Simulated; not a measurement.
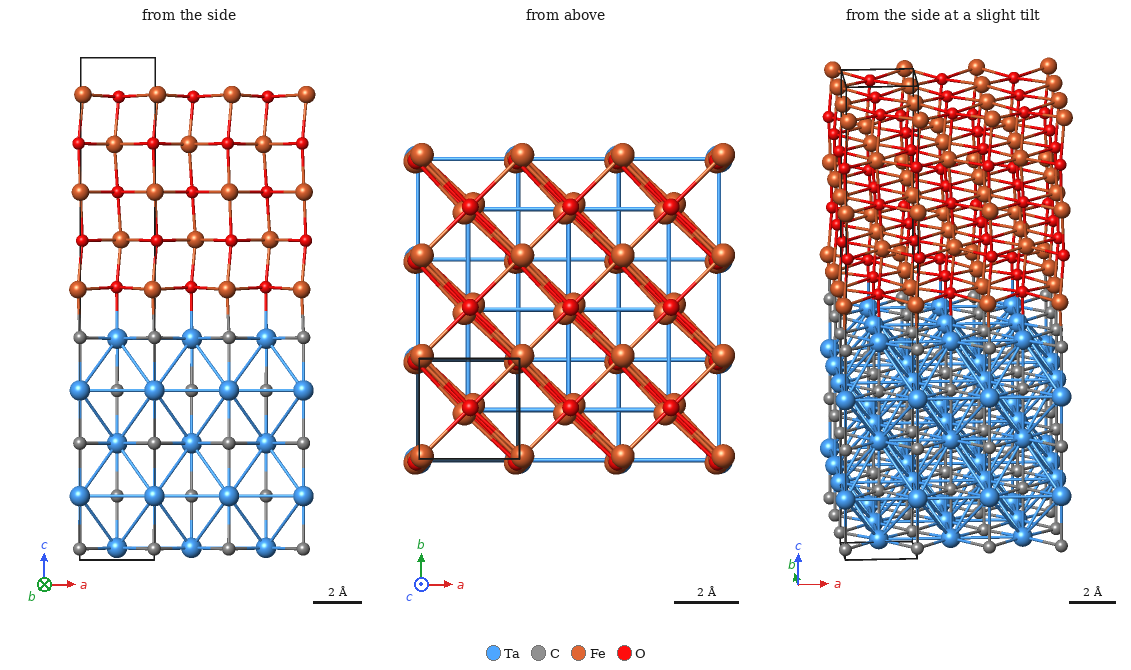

A ball-and-stick picture of a periodic stack of two materials, seen from the side, from above and from the side at a slight tilt; the box is the simulation cell in a reduced setting, and 3×3 cells are drawn in the plane (a layer on the cell's face shows at both ends).

Q: What is joined to what, and on which faces?

A: TaC (1 0 0) (Fm-3m, 10 atoms) and FeO (1 0 0) (Fm-3m, 10 atoms).

Q: Give the in-plane cell and the period of the stack.

A: The in-plane vectors are 3.14 and 3.14 Å long, those of TaC, to which FeO is strained; the stack repeats after 21.2 Å.

The atoms and the stacking vector were relaxed with the program, DFT PBEsol, scalar-relativistic, plane waves, PAW, the in-plane cell held. The two parents, named as they started, are listed structures, not always the stable forms, and thin layers can change their stacking on relaxation.

The PBEsol cell relaxation behind this (20 atoms in its input) took 39 min of wall time on 4 threads of Arm Neoverse V1, with a peak memory of 2.9 GiB. The host was shared with other jobs. The program was a development build.
